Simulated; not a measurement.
Single-point calculation of KNaICl

The run: single-point calculation of KNaICl (P4mm, 4 atoms in the cell). Method and program: DFT PBEsol, scalar-relativistic, plane waves, PAW, no spin polarisation.

The structure derives from a Materials Project entry. Figures and captions count atoms from 1; the log counts them from 0 in places.

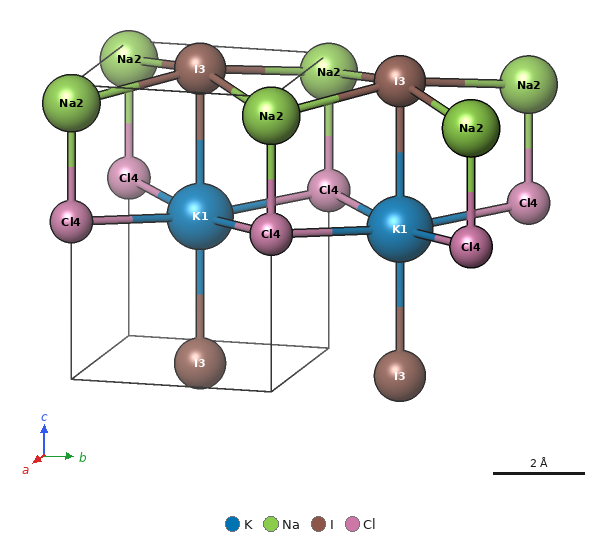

Fig. 1: The structure (ball-and-stick view of the cell of the calculation, repeated 1 × 2 × 1, seen slightly off an axis; atoms are numbered from 1 in the order of the input).

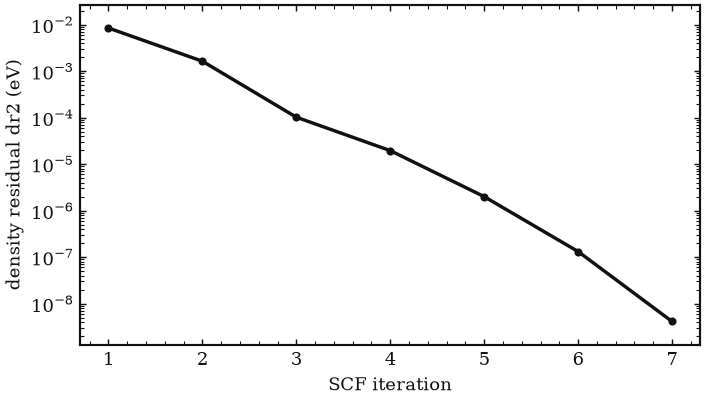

Fig. 2: Convergence of the self-consistent field: density residual dr2 against the SCF iteration. The residual falls at every step.

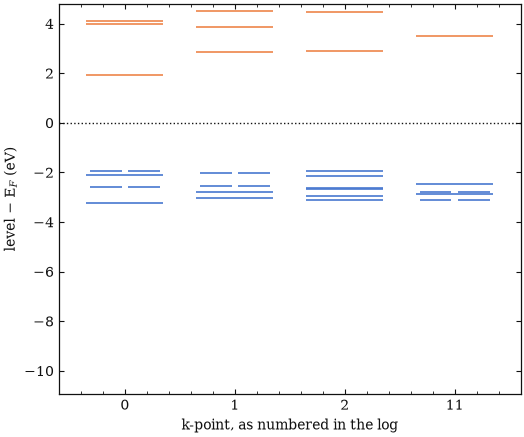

Fig. 3: Kohn–Sham levels near the Fermi level (dotted) at the few k-points that the log prints; levels within 0.02 eV of each other stand side by side. Among these points the highest filled and lowest empty levels are 3.86 eV apart; the gap on the full mesh, 3.83 eV, has an edge at a point that isn't printed.

These pictures come from the run below.

Input:
```yaml
crystal:
  lattice:
    - [4.6031460907, 0.0, 0.0]
    - [0.0, 4.6031460907, 0.0]
    - [0.0, 0.0, 6.6848318089]
  atoms:
    - { symbol: K, position: [0.5, 0.5, 0.4998153634] }
    - { symbol: Na, position: [0.0, 0.0, -0.0628288059] }
    - { symbol: I, position: [0.5, 0.5, 0.00157484] }
    - { symbol: Cl, position: [0.0, 0.0, 0.5353112692] }
basis:
  ecutwfc: 520.0
kpoints:
  mp_grid: { grid: [4, 4, 2] }
hamiltonian:
  xc: pbesol
scf:
  occupations: { method: gaussian, width: 0.05 }
output:
  forces: true
  stress: true
  eigenvalues: true
```

Launched with:
```bash
dft run input.yaml --threads 1 --pin off --max-ram 2048MiB --backend cpu --events-out ev --progress --plain --runs-dir out
```

Output:
```
Engine: dft, x86_64-unknown-linux-gnu
Pseudopotentials: kind: paw
Pseudopotential: K, paw, valence charge 9, recommended cutoff 420 eV (normal), K.paw
Pseudopotential: Na, paw, valence charge 9, recommended cutoff 420 eV (normal), Na.paw
Pseudopotential: I, paw, valence charge 17, recommended cutoff 420 eV (normal), I.paw
Pseudopotential: Cl, paw, valence charge 7, recommended cutoff 420 eV (normal), Cl.paw
Functional definition: PBEsol
  exchange = pbesol_x
  correlation = pbesol_c
Crystal: 4 atoms, lattice volume = 141.645 Å³
Basis set: ecut = 520 eV, 3825 PW (Γ), exchange–correlation on 72×72×100 points (8 copies of the dense FFT grid, shifted against one another)
Bands: 26, of which v1, the nominal top of the filled ones, is band 21 counted from 1 (20 counted from 0)
Symmetry: 8 space group operations
Space group: P4mm (ITA 99), of the structure as read, at distance tolerance 5.2e-5 Å
k-points: 12 of 32
Non-local potential: K, projectors of the file, l = 0: 3, l = 1: 2, l = 2: 2
Non-local potential: Na, projectors of the file, l = 0: 3, l = 1: 2, l = 2: 1
Non-local potential: I, projectors of the file, l = 0: 2, l = 1: 2, l = 2: 2, l = 3: 2
Non-local potential: Cl, projectors of the file, l = 0: 2, l = 1: 2, l = 2: 2
PAW form: soft (Blöchl's): semilocal exchange-correlation on the pseudo side does not see the compensation charge
PAW frozen core: K, regenerated for the run's functional, and the local potential with it (the file was generated under x = pbe(κ = 0.804, μ = 0.2195149727645171), c = pbe(β = 0.06672455060314922))
PAW frozen core: Na, regenerated for the run's functional, and the local potential with it (the file was generated under x = pbe(κ = 0.804, μ = 0.2195149727645171), c = pbe(β = 0.06672455060314922))
PAW frozen core: I, regenerated for the run's functional, and the local potential with it (the file was generated under x = pbe(κ = 0.804, μ = 0.2195149727645171), c = pbe(β = 0.06672455060314922))
PAW frozen core: Cl, regenerated for the run's functional, and the local potential with it (the file was generated under x = pbe(κ = 0.804, μ = 0.2195149727645171), c = pbe(β = 0.06672455060314922))
PAW one-centre angular grid: K, 110 points (default); XC on 64 Gauss nodes
PAW one-centre angular grid: Na, 110 points (default); XC on 64 Gauss nodes
PAW one-centre angular grid: I, 590 points (default); XC on 64 Gauss nodes
PAW one-centre angular grid: Cl, 110 points (default); XC on 64 Gauss nodes
Initial density: superposition of atomic densities (neutral atoms: chi_scale 0, normalization atom), corrected by the library's trained network
Initial wavefunctions: pseudopotential atomic-orbital guess
Functional: x = pbesol(κ = 0.804, μ = 0.12345679012345678), c = pbesol(β = 0.046)
SCF iter   1: F=—  HF=-11491.249220 eV  |F-HF|=—  |Δ(HF+E_count)|=         —  Δρ=2.38e-3  dr2=8.43e-3  ethr=1.77e-3  ⟨swp⟩=9.2  Hψ=1689  notcnv=0
preconditioner: auto → Resta (q_TF=auto, 2.228 Å⁻¹)  ε∞=2.4  [insulator: Δε(μ)=3.850 eV  Ē_g=12.364 eV  σ=0.050 eV  W_gap=1.00  n_scr=28 (ndim 8)  ℏωp=14.6 eV  f_vac=0.151  D(μ)=0.00/eV (n_scr^D=0)  ε∞_Penn≈2.4]
SCF iter   2: F=—  HF=-11491.244582 eV  |F-HF|=—  |Δ(HF+E_count)|=   4.64e-3  Δρ=1.08e-3  dr2=1.63e-3  ethr=2.01e-5  ⟨swp⟩=2.3  Hψ=648  notcnv=0  defer=3
SCF iter   3: F=—  HF=-11491.244309 eV  |F-HF|=—  |Δ(HF+E_count)|=   2.72e-4  Δρ=2.95e-4  dr2=1.02e-4  ethr=3.89e-6  ⟨swp⟩=2.0  Hψ=540  notcnv=0
automatic band count: iteration 3 solves 25 bands in place of 26: the levels show a gap, and the empty bands left out lie too high to hold charge; the band table lists the bands solved (type scf.n_extra_bands for more)
SCF iter   4: F=—  HF=-11491.244294 eV  |F-HF|=—  |Δ(HF+E_count)|=   1.46e-5  Δρ=1.18e-4  dr2=1.95e-5  ethr=2.44e-7  ⟨swp⟩=2.0  Hψ=540  notcnv=0
SCF iter   5: F=—  HF=-11491.244265 eV  |F-HF|=—  |Δ(HF+E_count)|=   2.97e-5  Δρ=3.18e-5  dr2=2.00e-6  ethr=4.63e-8  ⟨swp⟩=3.0  Hψ=547  notcnv=0
SCF iter   6: F=—  HF=-11491.244267 eV  |F-HF|=—  |Δ(HF+E_count)|=   1.89e-6  Δρ=7.59e-6  dr2=1.32e-7  ethr=4.76e-9  ⟨swp⟩=2.0  Hψ=384  notcnv=0
SCF iter   7: F=-11491.244267 eV  HF=-11491.244267 eV  |F-HF|=6.07e-9  |Δ(HF+E_count)|=   8.69e-8  Δρ=1.70e-6  dr2=4.14e-9  ethr=2.38e-10  ⟨swp⟩=7.1  Hψ=1428  notcnv=0
SCF 1 converged in 7 iterations: F = -11491.244267 eV  dr2 = 4.14e-9
  greatest PAW one-centre occupation: 0.999 electrons in one spin orbital (limit 2), on the Na atom at site 1 (counted from 0), in its partial waves of l = 0
SCF converged after 7 iterations
Free energy (F): -11491.244267 eV
Harris-Foulkes:  -11491.244267 eV  (|F-HF|=6.07e-9)
Internal energy: -11491.244267 eV  (E = F + TS)
E sigma→0 (E₀):  -11491.244267 eV
Fermi energy:    3.323568 eV
--- Per-component energies (eV) ---
  E_band       = -778.941134
  E_kinetic    = 724.678807
  E_local      = -4586.206441  (includes V_loc(G=0)·N_el)
  E_nonlocal   = 70.037665
  E_hartree    = 1980.062666
  E_xc         = -405.026728
  E_vxc        = -463.108809  (∫ρ·V_xc dr)
  E_paw        = -6394.594265  (= ΣΔE_a)
  E_vpaw       = -484.468886  (= ΣTr[D̂ρ^β])
  E_aug_tail   = -0.000028  (compensation charges beyond the density's cutoff)
  E_ewald      = -2880.849097
  E_core_change = 0.653153  (= ΣΔE_core)
  E_smearing   = -0.000000  (= −TS)
  E_closure    = 0.000000  (closes the sum)
  Σ components = -11491.244267   (vs F -11491.244267, Δ=0.00e0)
--- Forces (eV/Å), atoms counted from 1 ---
  atom   1  K      0.00000000    -0.00000000     0.02071730
  atom   2  Na     0.00000000     0.00000000     0.01989015
  atom   3  I     -0.00000000    -0.00000000    -0.01856710
  atom   4  Cl    -0.00000000     0.00000000    -0.02210648
  max |Σ_I F_I| component: 6.61e-5 eV/Å
--- Stress (GPa, compression-positive) ---
       -1.408149       0.000000       0.000000
        0.000000      -1.408149       0.000000
        0.000000       0.000000       0.781188
  P = ⅓ Tr σ = -0.6784 GPa (-6.784 kbar)
--- Band table (eV; the first three rows and the last of 12) ---
  k-point 0: bands = ["-48.4911", "-41.3238", "-41.3208", "-41.3062", "-41.3062", "-41.3054", "-26.4106", "-20.5741", "-20.5741", "-20.5615", "-11.0767", "-10.0493", "-9.9529", "-9.9529", "-9.1587", "0.0889", "0.7167", "0.7167", "1.2332", "1.3590", "1.3590", "5.2404", "7.3042", "7.4277", "9.1807"]
  k-point 1: bands = ["-48.4911", "-41.3238", "-41.3208", "-41.3062", "-41.3062", "-41.3054", "-26.4106", "-20.5741", "-20.5741", "-20.5616", "-11.0739", "-10.1896", "-9.9526", "-9.9526", "-8.9624", "0.2798", "0.5279", "0.7579", "0.7579", "1.2825", "1.2825", "6.1706", "7.1975", "7.8486", "8.1833"]
  k-point 2: bands = ["-48.4910", "-41.3238", "-41.3207", "-41.3062", "-41.3062", "-41.3054", "-26.4095", "-20.5754", "-20.5739", "-20.5614", "-11.1361", "-10.0485", "-9.9472", "-9.8796", "-9.1087", "0.1959", "0.3890", "0.6569", "0.6787", "1.1638", "1.3778", "6.2290", "7.8079", "8.1891", "8.4082"]
  k-point 11: bands = ["-48.4910", "-41.3238", "-41.3205", "-41.3062", "-41.3062", "-41.3053", "-26.4065", "-20.5760", "-20.5760", "-20.5613", "-11.0300", "-10.1574", "-10.0010", "-10.0010", "-8.8006", "0.2262", "0.2262", "0.4448", "0.5222", "0.5222", "0.8383", "6.8314", "8.5583", "8.5583", "8.9147"]
```

Results in brief:

| quantity | value |
| --- | --- |
| outcome | converged |
| space group (tolerance 0.01 Å) | P4mm (99) |
| electrons treated | 42 |
| free energy | −11491.2443 eV |
| Fermi energy | 3.324 eV |
| gap on the k-point mesh | 3.83 eV |
| pressure | −0.68 GPa |
| largest force (length of the vector) | 0.022 eV/Å |
| hardware | 1 thread of Intel Xeon @ 2.50GHz (Skylake/Cascade Lake), 192 GiB of memory available, shared host |
| wall time | 7.6 s |
| peak memory | 0.43 GiB |
